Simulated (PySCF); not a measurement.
**BPb (quartet): the SCF solver's settings**

Aim: find out which solver settings change the answer for BPb (quartet).

Method: each script names its method and basis; program: PySCF 2.14.0.

3 further runs of the same task are left out: 1 for a known fault of the program, 2 that didn't finish.

### Step 1. The starting structure

BPb (quartet): 2 atoms, charge 0, spin multiplicity 4.

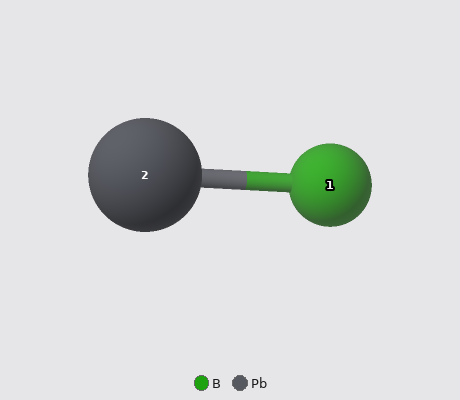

The starting geometry (boron green, lead dark grey); atoms are numbered from 1 in the order of the file.

### Step 2. The base run

Input file input.py:

```python
from pyscf import gto, scf

mol = gto.M(
    atom='B 0 0 0; Pb 0 0 1.989',
    basis='def2-svpd',
    ecp={'Pb': 'def2-svpd'},
    charge=0,
    spin=3,
    verbose=4,
)
mf = scf.UHF(mol)
mf.kernel()
mf.mulliken_pop()
mf.dip_moment()
print('orbital energies (hartree):', [e[max(0, n-3):n+3].round(4) for e, n in zip(mf.mo_energy, mol.nelec)])
```

Command:

```sh
> OMP_NUM_THREADS=1 python input.py
```

The log of this run is left out.

Base result: E(SCF) = -216.361883 Eh, 14 cycles, ⟨S²⟩ = 3.756, μ = 1.14 D.

The bond length is a typed value, not an optimised one. The quartet is typed in the script; nothing here shows that it is the ground state.

### Step 3. Smearing width 0.05 hartree

Variant 1 changes smearing width: none → 0.05 hartree.

input.py: that of step 2 with these lines changed.

```diff
@@ -11,2 +11,3 @@
 mf = scf.UHF(mol)
+mf = scf.addons.smearing_(mf, sigma=0.05, method='fermi')
 mf.kernel()
```

Command:

```sh
> OMP_NUM_THREADS=1 python input.py
```

Standard output:

```text
PySCF version 2.14.0

[INPUT] verbose = 4
[INPUT] num. atoms = 2
[INPUT] num. electrons = 27
[INPUT] charge = 0
[INPUT] spin (= nelec alpha-beta = 2S) = 3
[INPUT] symmetry False subgroup None
[INPUT] Mole.unit = angstrom
[INPUT] Symbol           X                Y                Z      unit          X                Y                Z       unit  Magmom
[INPUT]  1 B      0.000000000000   0.000000000000   0.000000000000 AA    0.000000000000   0.000000000000   0.000000000000 Bohr   0.0
[INPUT]  2 Pb     0.000000000000   0.000000000000   1.989000000000 AA    0.000000000000   0.000000000000   3.758665261760 Bohr   0.0

nuclear repulsion = 29.2657079945701
number of shells = 20
number of NR pGTOs = 97
number of NR cGTOs = 52
basis = def2-svpd
ecp = {'Pb': 'def2-svpd'}

******** <class 'pyscf.scf.smearing.SmearingUHF'> ********
method = SmearingUHF
initial guess = minao
damping factor = 0
level_shift factor = 0
DIIS = <class 'pyscf.scf.diis.CDIIS'>
diis_start_cycle = 1
diis_space = 8
diis_damp = 0
SCF conv_tol = 1e-09
SCF conv_tol_grad = None
SCF max_cycles = 50
direct_scf = True
direct_scf_tol = 1e-13
number electrons alpha = 15  beta = 12
Set gradient conv threshold to 3.16228e-05
init E= -191.947496762266
    sigma = 0.05  Optimized mu = -0.589038475237  entropy = 3.30944575365
    Total E(T) = -215.354480345325  Free energy = -215.519952633007  E0 = -215.437216489166
cycle= 1 E= -215.354480345325  delta_E= -23.4  |g|= 1.86  |ddm|= 9.25
    sigma = 0.05  Optimized mu = -0.150876188003  entropy = 4.60495362022
    Total E(T) = -215.039756503895  Free energy = -215.270004184907  E0 = -215.154880344401
cycle= 2 E= -215.039756503895  delta_E= 0.315  |g|= 2.48  |ddm|= 3.62
    sigma = 0.05  Optimized mu = -0.103678383664  entropy = 5.07563104315
    Total E(T) = -215.997292003682  Free energy = -216.251073555839  E0 = -216.12418277976
cycle= 3 E= -215.997292003682  delta_E= -0.958  |g|= 0.564  |ddm|= 1.88
    sigma = 0.05  Optimized mu = -0.188832936442  entropy = 4.37618290357
    Total E(T) = -216.078207453713  Free energy = -216.297016598891  E0 = -216.187612026302
cycle= 4 E= -216.078207453713  delta_E= -0.0809  |g|= 0.368  |ddm|= 1.18
    sigma = 0.05  Optimized mu = -0.163528300569  entropy = 4.38392002265
    Total E(T) = -216.099550982911  Free energy = -216.318746984043  E0 = -216.209148983477
cycle= 5 E= -216.099550982911  delta_E= -0.0213  |g|= 0.0359  |ddm|= 0.222
    sigma = 0.05  Optimized mu = -0.16292424308  entropy = 4.29414492995
    Total E(T) = -216.104669301285  Free energy = -216.319376547783  E0 = -216.212022924534
cycle= 6 E= -216.104669301285  delta_E= -0.00512  |g|= 0.00623  |ddm|= 0.0373
    sigma = 0.05  Optimized mu = -0.163123848153  entropy = 4.19914164962
    Total E(T) = -216.109758248118  Free energy = -216.319715330599  E0 = -216.214736789359
cycle= 7 E= -216.109758248118  delta_E= -0.00509  |g|= 0.00378  |ddm|= 0.0327
    sigma = 0.05  Optimized mu = -0.164072984115  entropy = 4.04353850739
    Total E(T) = -216.117793892889  Free energy = -216.319970818258  E0 = -216.218882355573
cycle= 8 E= -216.117793892889  delta_E= -0.00804  |g|= 0.00283  |ddm|= 0.0476
    sigma = 0.05  Optimized mu = -0.164011514555  entropy = 4.00167779211
    Total E(T) = -216.119895119126  Free energy = -216.319979008732  E0 = -216.219937063929
cycle= 9 E= -216.119895119126  delta_E= -0.0021  |g|= 0.000822  |ddm|= 0.0128
    sigma = 0.05  Optimized mu = -0.163900255863  entropy = 4.01675980618
    Total E(T) = -216.119142242618  Free energy = -216.319980232927  E0 = -216.219561237773
cycle= 10 E= -216.119142242618  delta_E= 0.000753  |g|= 0.000167  |ddm|= 0.00401
    sigma = 0.05  Optimized mu = -0.163922464601  entropy = 4.012661843
    Total E(T) = -216.119347227542  Free energy = -216.319980319692  E0 = -216.219663773617
cycle= 11 E= -216.119347227542  delta_E= -0.000205  |g|= 0.000102  |ddm|= 0.0014
    sigma = 0.05  Optimized mu = -0.163902758449  entropy = 4.01463833258
    Total E(T) = -216.119248428206  Free energy = -216.319980344834  E0 = -216.21961438652
cycle= 12 E= -216.119248428206  delta_E= 9.88e-05  |g|= 1.14e-05  |ddm|= 0.000562
    sigma = 0.05  Optimized mu = -0.163904847869  entropy = 4.01424697922
    Total E(T) = -216.119267996848  Free energy = -216.319980345809  E0 = -216.219624171328
cycle= 13 E= -216.119267996848  delta_E= -1.96e-05  |g|= 4.31e-06  |ddm|= 0.000109
    sigma = 0.05  Optimized mu = -0.163904413567  entropy = 4.01429135257
    Total E(T) = -216.119265778193  Free energy = -216.319980345821  E0 = -216.219623062007
cycle= 14 E= -216.119265778193  delta_E= 2.22e-06  |g|= 2.91e-07  |ddm|= 1.28e-05
    sigma = 0.05  Optimized mu = -0.163904460827  entropy = 4.01428093685
    Total E(T) = -216.119266298979  Free energy = -216.319980345822  E0 = -216.219623322401
cycle= 15 E= -216.119266298979  delta_E= -5.21e-07  |g|= 1.68e-07  |ddm|= 3.02e-06
    sigma = 0.05  Optimized mu = -0.163904452231  entropy = 4.01428257629
    Total E(T) = -216.119266217007  Free energy = -216.319980345822  E0 = -216.219623281415
cycle= 16 E= -216.119266217007  delta_E= 8.2e-08  |g|= 4.93e-08  |ddm|= 4.55e-07
    sigma = 0.05  Optimized mu = -0.163904456523  entropy = 4.01428241979
    Total E(T) = -216.119266224833  Free energy = -216.319980345822  E0 = -216.219623285327
cycle= 17 E= -216.119266224833  delta_E= -7.83e-09  |g|= 4.7e-08  |ddm|= 6.34e-08
    sigma = 0.05  Optimized mu = -0.163904455797  entropy = 4.01428239577
    Total E(T) = -216.119266226034  Free energy = -216.319980345822  E0 = -216.219623285928
cycle= 18 E= -216.119266226034  delta_E= -1.2e-09  |g|= 1.32e-08  |ddm|= 1.08e-07
    sigma = 0.05  Optimized mu = -0.163904455519  entropy = 4.01428241898
    Total E(T) = -216.119266224873  Free energy = -216.319980345822  E0 = -216.219623285348
cycle= 19 E= -216.119266224873  delta_E= 1.16e-09  |g|= 1.13e-08  |ddm|= 1.03e-08
    sigma = 0.05  Optimized mu = -0.163904455436  entropy = 4.01428242174
    Total E(T) = -216.119266224735  Free energy = -216.319980345822  E0 = -216.219623285278
cycle= 20 E= -216.119266224735  delta_E= 1.39e-10  |g|= 7.58e-09  |ddm|= 4.69e-09
    sigma = 0.05  Optimized mu = -0.163904455562  entropy = 4.0142824429
    Total E(T) = -216.119266223677  Free energy = -216.319980345822  E0 = -216.21962328475
Extra cycle  E= -216.119266223677  delta_E= 1.06e-09  |g|= 8.76e-09  |ddm|= 1.34e-08
converged SCF energy = -216.119266223677  <S^2> = 1.4210855e-13  2S+1 = 1
 ** Mulliken pop       alpha | beta **
pop of  0 B 1s        0.99657 | 0.99657
pop of  0 B 2s        0.58332 | 0.58332
pop of  0 B 3s        0.21782 | 0.21782
pop of  0 B 4s        0.02993 | 0.02993
pop of  0 B 2px       0.15676 | 0.15676
pop of  0 B 2py       0.15676 | 0.15676
pop of  0 B 2pz       0.09384 | 0.09384
pop of  0 B 3px       0.14167 | 0.14167
pop of  0 B 3py       0.14167 | 0.14167
pop of  0 B 3pz       0.01349 | 0.01349
pop of  0 B 3dxy      0.00005 | 0.00005
pop of  0 B 3dyz      0.00320 | 0.00320
pop of  0 B 3dz^2     0.00445 | 0.00445
pop of  0 B 3dxz      0.00320 | 0.00320
pop of  0 B 3dx2-y2    0.00005 | 0.00005
pop of  0 B 4dxy      0.00028 | 0.00028
pop of  0 B 4dyz      0.00020 | 0.00020
pop of  0 B 4dz^2     0.00033 | 0.00033
pop of  0 B 4dxz      0.00020 | 0.00020
pop of  0 B 4dx2-y2    0.00028 | 0.00028
pop of  1 Pb 5s        1.49629 | 1.49629
pop of  1 Pb 6s       -0.47275 | -0.47275
pop of  1 Pb 7s        0.60397 | 0.60397
pop of  1 Pb 8s        0.32136 | 0.32136
pop of  1 Pb 9s        0.02320 | 0.02320
pop of  1 Pb 5px       0.55890 | 0.55890
pop of  1 Pb 5py       0.55890 | 0.55890
pop of  1 Pb 5pz       0.55793 | 0.55793
pop of  1 Pb 6px       0.44055 | 0.44055
pop of  1 Pb 6py       0.44055 | 0.44055
pop of  1 Pb 6pz       0.44155 | 0.44155
pop of  1 Pb 7px       0.16588 | 0.16588
pop of  1 Pb 7py       0.16588 | 0.16588
pop of  1 Pb 7pz       0.17300 | 0.17300
pop of  1 Pb 8px       0.19261 | 0.19261
pop of  1 Pb 8py       0.19261 | 0.19261
pop of  1 Pb 8pz       0.06612 | 0.06612
pop of  1 Pb 5dxy      0.97522 | 0.97522
pop of  1 Pb 5dyz      0.97235 | 0.97235
pop of  1 Pb 5dz^2     0.96561 | 0.96561
pop of  1 Pb 5dxz      0.97235 | 0.97235
pop of  1 Pb 5dx2-y2    0.97522 | 0.97522
pop of  1 Pb 6dxy      0.02464 | 0.02464
pop of  1 Pb 6dyz      0.03346 | 0.03346
pop of  1 Pb 6dz^2     0.02838 | 0.02838
pop of  1 Pb 6dxz      0.03346 | 0.03346
pop of  1 Pb 6dx2-y2    0.02464 | 0.02464
pop of  1 Pb 7dxy      0.00214 | 0.00214
pop of  1 Pb 7dyz      0.00719 | 0.00719
pop of  1 Pb 7dz^2     0.00543 | 0.00543
pop of  1 Pb 7dxz      0.00719 | 0.00719
pop of  1 Pb 7dx2-y2    0.00214 | 0.00214
In total            13.50000 | 13.50000
 ** Mulliken atomic charges   ( Nelec_alpha | Nelec_beta ) **
charge of  0B =     -0.08811  (     2.54405      2.54405 )
charge of  1Pb =      0.08811  (    10.95595     10.95595 )
Dipole moment(X, Y, Z, Debye):  0.00000,  0.00000,  1.12317
orbital energies (hartree): [array([-0.197 , -0.197 , -0.0722,  0.0575,  0.0575,  0.0728]), array([-1.1015, -0.7065, -0.4273, -0.197 , -0.197 , -0.0722])]
```

Wall time 1 s (1 thread of Arm Neoverse V1, shared host).

Outcome: E(SCF) = -216.119266 Eh, ⟨S²⟩ = 0.000, μ = 1.12 D.

Smearing with one chemical potential does not keep the typed spin. The energy is that at the smeared occupations, without the entropy term. Smearing with one chemical potential need not keep the typed spin, and ⟨S²⟩ has no meaning at fractional occupations. Both spins end with the same levels: the smearing has lost the typed open shell.

### Step 4. DIIS space 4

Variant 2 changes DIIS space: default → 4.

input.py: that of step 2 with these lines changed.

```diff
@@ -11,2 +11,3 @@
 mf = scf.UHF(mol)
+mf.diis_space = 4
 mf.kernel()
```

Command:

```sh
> OMP_NUM_THREADS=1 python input.py
```

Standard output:

```text
PySCF version 2.14.0

[INPUT] verbose = 4
[INPUT] num. atoms = 2
[INPUT] num. electrons = 27
[INPUT] charge = 0
[INPUT] spin (= nelec alpha-beta = 2S) = 3
[INPUT] symmetry False subgroup None
[INPUT] Mole.unit = angstrom
[INPUT] Symbol           X                Y                Z      unit          X                Y                Z       unit  Magmom
[INPUT]  1 B      0.000000000000   0.000000000000   0.000000000000 AA    0.000000000000   0.000000000000   0.000000000000 Bohr   0.0
[INPUT]  2 Pb     0.000000000000   0.000000000000   1.989000000000 AA    0.000000000000   0.000000000000   3.758665261760 Bohr   0.0

nuclear repulsion = 29.2657079945701
number of shells = 20
number of NR pGTOs = 97
number of NR cGTOs = 52
basis = def2-svpd
ecp = {'Pb': 'def2-svpd'}

******** <class 'pyscf.scf.uhf.UHF'> ********
method = UHF
initial guess = minao
damping factor = 0
level_shift factor = 0
DIIS = <class 'pyscf.scf.diis.CDIIS'>
diis_start_cycle = 1
diis_space = 4
diis_damp = 0
SCF conv_tol = 1e-09
SCF conv_tol_grad = None
SCF max_cycles = 50
direct_scf = True
direct_scf_tol = 1e-13
number electrons alpha = 15  beta = 12
Set gradient conv threshold to 3.16228e-05
init E= -191.947496762266
[... the frontier-level lines of each cycle are left out ...]

cycle= 1 E= -215.7429515149  delta_E= -23.8  |g|= 0.995  |ddm|= 9.34
cycle= 2 E= -216.120916913149  delta_E= -0.378  |g|= 0.631  |ddm|= 3.73
cycle= 3 E= -216.344168868565  delta_E= -0.223  |g|= 0.0815  |ddm|= 1.06
cycle= 4 E= -216.353854620761  delta_E= -0.00969  |g|= 0.0358  |ddm|= 0.253
cycle= 5 E= -216.356703849304  delta_E= -0.00285  |g|= 0.0209  |ddm|= 0.108
cycle= 6 E= -216.359062725493  delta_E= -0.00236  |g|= 0.015  |ddm|= 0.119
cycle= 7 E= -216.360891449003  delta_E= -0.00183  |g|= 0.00964  |ddm|= 0.124
cycle= 8 E= -216.361644932747  delta_E= -0.000753  |g|= 0.00508  |ddm|= 0.0891
cycle= 9 E= -216.361850991932  delta_E= -0.000206  |g|= 0.00244  |ddm|= 0.0546
cycle= 10 E= -216.361876186031  delta_E= -2.52e-05  |g|= 0.000994  |ddm|= 0.0199
cycle= 11 E= -216.361881948735  delta_E= -5.76e-06  |g|= 0.000613  |ddm|= 0.00846
cycle= 12 E= -216.361883205459  delta_E= -1.26e-06  |g|= 0.000167  |ddm|= 0.00499
cycle= 13 E= -216.361883333526  delta_E= -1.28e-07  |g|= 4.08e-05  |ddm|= 0.00164
cycle= 14 E= -216.361883338075  delta_E= -4.55e-09  |g|= 1.56e-05  |ddm|= 0.000281
cycle= 15 E= -216.361883338858  delta_E= -7.83e-10  |g|= 6.61e-06  |ddm|= 0.000113
Extra cycle  E= -216.36188333896  delta_E= -1.02e-10  |g|= 4.17e-06  |ddm|= 2.15e-05
converged SCF energy = -216.36188333896  <S^2> = 3.7563345  2S+1 = 4.003166
 ** Mulliken pop       alpha | beta **
pop of  0 B 1s        0.99611 | 0.99576
pop of  0 B 2s        0.57563 | 0.41372
pop of  0 B 3s        0.26630 | 0.13750
pop of  0 B 4s       -0.01140 | 0.01482
pop of  0 B 2px       0.27046 | 0.00129
pop of  0 B 2py       0.27046 | 0.00129
pop of  0 B 2pz       0.47735 | 0.08334
pop of  0 B 3px       0.26245 | -0.00008
pop of  0 B 3py       0.26245 | -0.00008
pop of  0 B 3pz       0.19561 | -0.01138
pop of  0 B 3dxy      0.00006 | 0.00002
pop of  0 B 3dyz      0.00411 | 0.00088
pop of  0 B 3dz^2     0.00428 | 0.00446
pop of  0 B 3dxz      0.00411 | 0.00088
pop of  0 B 3dx2-y2    0.00006 | 0.00002
pop of  0 B 4dxy      0.00019 | -0.00000
pop of  0 B 4dyz      0.01212 | -0.00011
pop of  0 B 4dz^2     0.00022 | -0.00274
pop of  0 B 4dxz      0.01212 | -0.00011
pop of  0 B 4dx2-y2    0.00019 | -0.00000
pop of  1 Pb 5s        1.49508 | 1.49590
pop of  1 Pb 6s       -0.47345 | -0.47284
pop of  1 Pb 7s        0.55000 | 0.61273
pop of  1 Pb 8s        0.37179 | 0.32095
pop of  1 Pb 9s        0.01434 | -0.00159
pop of  1 Pb 5px       0.55593 | 0.56621
pop of  1 Pb 5py       0.55593 | 0.56621
pop of  1 Pb 5pz       0.54683 | 0.55321
pop of  1 Pb 6px       0.44424 | 0.43005
pop of  1 Pb 6py       0.44424 | 0.43005
pop of  1 Pb 6pz       0.45774 | 0.44882
pop of  1 Pb 7px       0.23405 | 0.00385
pop of  1 Pb 7py       0.23405 | 0.00385
pop of  1 Pb 7pz       0.37519 | 0.27489
pop of  1 Pb 8px       0.19496 | -0.00006
pop of  1 Pb 8py       0.19496 | -0.00006
pop of  1 Pb 8pz       0.16078 | 0.13319
pop of  1 Pb 5dxy      0.97062 | 0.97825
pop of  1 Pb 5dyz      0.96916 | 0.97359
pop of  1 Pb 5dz^2     0.95989 | 0.96808
pop of  1 Pb 5dxz      0.96916 | 0.97359
pop of  1 Pb 5dx2-y2    0.97062 | 0.97825
pop of  1 Pb 6dxy      0.02933 | 0.02179
pop of  1 Pb 6dyz      0.04940 | 0.02441
pop of  1 Pb 6dz^2     0.03522 | 0.03126
pop of  1 Pb 6dxz      0.04940 | 0.02441
pop of  1 Pb 6dx2-y2    0.02933 | 0.02179
pop of  1 Pb 7dxy     -0.00020 | -0.00006
pop of  1 Pb 7dyz      0.00312 | -0.00002
pop of  1 Pb 7dz^2     0.00248 | -0.00011
pop of  1 Pb 7dxz      0.00312 | -0.00002
pop of  1 Pb 7dx2-y2   -0.00020 | -0.00006
In total            15.00000 | 12.00000
 ** Mulliken atomic charges   ( Nelec_alpha | Nelec_beta ) **
charge of  0B =     -0.24235  (     3.60288      1.63947 )
charge of  1Pb =      0.24235  (    11.39712     10.36053 )
Dipole moment(X, Y, Z, Debye):  0.00000, -0.00000,  1.14121
orbital energies (hartree): [array([-0.3143, -0.3064, -0.3064,  0.0407,  0.0407,  0.0681]), array([-1.076 , -0.6202, -0.3418,  0.008 ,  0.008 ,  0.0419])]
```

Wall time 0.92 s (1 thread of Arm Neoverse V1, shared host).

Result: E(SCF) = -216.361883 Eh (no change), 15 cycles, ⟨S²⟩ = 3.756, μ = 1.14 D.

### Step 5. Initial guess sap

Variant 3 changes initial guess: minao → sap.

input.py: that of step 2 with these lines changed.

```diff
@@ -11,2 +11,3 @@
 mf = scf.UHF(mol)
+mf.init_guess = 'sap'
 mf.kernel()
```

Command:

```sh
> OMP_NUM_THREADS=1 python input.py
```

Standard output:

```text
PySCF version 2.14.0

[INPUT] verbose = 4
[INPUT] num. atoms = 2
[INPUT] num. electrons = 27
[INPUT] charge = 0
[INPUT] spin (= nelec alpha-beta = 2S) = 3
[INPUT] symmetry False subgroup None
[INPUT] Mole.unit = angstrom
[INPUT] Symbol           X                Y                Z      unit          X                Y                Z       unit  Magmom
[INPUT]  1 B      0.000000000000   0.000000000000   0.000000000000 AA    0.000000000000   0.000000000000   0.000000000000 Bohr   0.0
[INPUT]  2 Pb     0.000000000000   0.000000000000   1.989000000000 AA    0.000000000000   0.000000000000   3.758665261760 Bohr   0.0

nuclear repulsion = 29.2657079945701
number of shells = 20
number of NR pGTOs = 97
number of NR cGTOs = 52
basis = def2-svpd
ecp = {'Pb': 'def2-svpd'}

******** <class 'pyscf.scf.uhf.UHF'> ********
method = UHF
initial guess = sap
damping factor = 0
level_shift factor = 0
DIIS = <class 'pyscf.scf.diis.CDIIS'>
diis_start_cycle = 1
diis_space = 8
diis_damp = 0
SCF conv_tol = 1e-09
SCF conv_tol_grad = None
SCF max_cycles = 50
direct_scf = True
direct_scf_tol = 1e-13
number electrons alpha = 15  beta = 12
Set gradient conv threshold to 3.16228e-05
Initial guess from superposition of atomic potentials (doi:10.1021/acs.jctc.8b01089)
This is the Gaussian fit version as described in doi:10.1063/5.0004046.
Found SAP basis sapgrasplarge

WARN: SAP basis coefficients must be equal or closeto total electronic charge: -87.0 !≃ 27
Check fails with value 60.0

[... the frontier-level lines of each cycle are left out ...]

init E= -52.6235781321474

cycle= 1 E= -209.669804013555  delta_E= -157  |g|=  6.9  |ddm|=  261

cycle= 2 E= -176.056501359897  delta_E= 33.6  |g|= 6.55  |ddm|=   29

cycle= 3 E= -212.919516053804  delta_E= -36.9  |g|=  1.9  |ddm|= 22.3

cycle= 4 E= -215.408960644647  delta_E= -2.49  |g|= 0.962  |ddm|=   11
cycle= 5 E= -216.299500941716  delta_E= -0.891  |g|= 0.197  |ddm|= 1.84
cycle= 6 E= -216.340430314178  delta_E= -0.0409  |g|= 0.0673  |ddm|= 0.548
cycle= 7 E= -216.352114819961  delta_E= -0.0117  |g|= 0.0372  |ddm|= 0.267
cycle= 8 E= -216.357153564977  delta_E= -0.00504  |g|= 0.022  |ddm|= 0.202
cycle= 9 E= -216.359662281044  delta_E= -0.00251  |g|= 0.0137  |ddm|= 0.131
cycle= 10 E= -216.361342733361  delta_E= -0.00168  |g|= 0.00692  |ddm|= 0.127
cycle= 11 E= -216.361854493237  delta_E= -0.000512  |g|= 0.00226  |ddm|= 0.102
cycle= 12 E= -216.361877872108  delta_E= -2.34e-05  |g|= 0.000925  |ddm|= 0.0233
cycle= 13 E= -216.361882752156  delta_E= -4.88e-06  |g|= 0.000553  |ddm|= 0.0124
cycle= 14 E= -216.361883314192  delta_E= -5.62e-07  |g|= 8.42e-05  |ddm|= 0.00318
cycle= 15 E= -216.361883335042  delta_E= -2.08e-08  |g|= 3.29e-05  |ddm|= 0.000501
cycle= 16 E= -216.361883338706  delta_E= -3.66e-09  |g|= 1.24e-05  |ddm|= 0.000277
cycle= 17 E= -216.361883339078  delta_E= -3.71e-10  |g|= 2.64e-06  |ddm|= 7.87e-05
Extra cycle  E= -216.361883339091  delta_E= -1.33e-11  |g|= 1.42e-06  |ddm|= 9.08e-06
converged SCF energy = -216.361883339091  <S^2> = 3.756334  2S+1 = 4.0031658
 ** Mulliken pop       alpha | beta **
pop of  0 B 1s        0.99611 | 0.99576
pop of  0 B 2s        0.57563 | 0.41370
pop of  0 B 3s        0.26630 | 0.13748
pop of  0 B 4s       -0.01140 | 0.01482
pop of  0 B 2px       0.27047 | 0.00129
pop of  0 B 2py       0.27047 | 0.00129
pop of  0 B 2pz       0.47735 | 0.08334
pop of  0 B 3px       0.26246 | -0.00008
pop of  0 B 3py       0.26246 | -0.00008
pop of  0 B 3pz       0.19561 | -0.01138
pop of  0 B 3dxy      0.00006 | 0.00002
pop of  0 B 3dyz      0.00411 | 0.00088
pop of  0 B 3dz^2     0.00428 | 0.00446
pop of  0 B 3dxz      0.00411 | 0.00088
pop of  0 B 3dx2-y2    0.00006 | 0.00002
pop of  0 B 4dxy      0.00019 | -0.00000
pop of  0 B 4dyz      0.01212 | -0.00011
pop of  0 B 4dz^2     0.00022 | -0.00274
pop of  0 B 4dxz      0.01212 | -0.00011
pop of  0 B 4dx2-y2    0.00019 | -0.00000
pop of  1 Pb 5s        1.49508 | 1.49590
pop of  1 Pb 6s       -0.47345 | -0.47284
pop of  1 Pb 7s        0.55001 | 0.61273
pop of  1 Pb 8s        0.37178 | 0.32096
pop of  1 Pb 9s        0.01434 | -0.00159
pop of  1 Pb 5px       0.55593 | 0.56621
pop of  1 Pb 5py       0.55593 | 0.56621
pop of  1 Pb 5pz       0.54683 | 0.55321
pop of  1 Pb 6px       0.44424 | 0.43005
pop of  1 Pb 6py       0.44424 | 0.43005
pop of  1 Pb 6pz       0.45774 | 0.44882
pop of  1 Pb 7px       0.23404 | 0.00385
pop of  1 Pb 7py       0.23404 | 0.00385
pop of  1 Pb 7pz       0.37519 | 0.27491
pop of  1 Pb 8px       0.19495 | -0.00006
pop of  1 Pb 8py       0.19495 | -0.00006
pop of  1 Pb 8pz       0.16078 | 0.13321
pop of  1 Pb 5dxy      0.97062 | 0.97825
pop of  1 Pb 5dyz      0.96917 | 0.97359
pop of  1 Pb 5dz^2     0.95989 | 0.96808
pop of  1 Pb 5dxz      0.96917 | 0.97359
pop of  1 Pb 5dx2-y2    0.97062 | 0.97825
pop of  1 Pb 6dxy      0.02933 | 0.02179
pop of  1 Pb 6dyz      0.04940 | 0.02441
pop of  1 Pb 6dz^2     0.03522 | 0.03127
pop of  1 Pb 6dxz      0.04940 | 0.02441
pop of  1 Pb 6dx2-y2    0.02933 | 0.02179
pop of  1 Pb 7dxy     -0.00020 | -0.00006
pop of  1 Pb 7dyz      0.00312 | -0.00002
pop of  1 Pb 7dz^2     0.00248 | -0.00011
pop of  1 Pb 7dxz      0.00312 | -0.00002
pop of  1 Pb 7dx2-y2   -0.00020 | -0.00006
In total            15.00000 | 12.00000
 ** Mulliken atomic charges   ( Nelec_alpha | Nelec_beta ) **
charge of  0B =     -0.24236  (     3.60293      1.63943 )
charge of  1Pb =      0.24236  (    11.39707     10.36057 )
Dipole moment(X, Y, Z, Debye): -0.00000, -0.00000,  1.14125
orbital energies (hartree): [array([-0.3143, -0.3064, -0.3064,  0.0407,  0.0407,  0.0681]), array([-1.076 , -0.6202, -0.3418,  0.008 ,  0.008 ,  0.0419])]
```

It took 0.97 s on 1 thread of Arm Neoverse V1, shared host.

Outcome: E(SCF) = -216.361883 Eh (no change), 17 cycles, ⟨S²⟩ = 3.756, μ = 1.14 D.

[end of part 1 of 2]
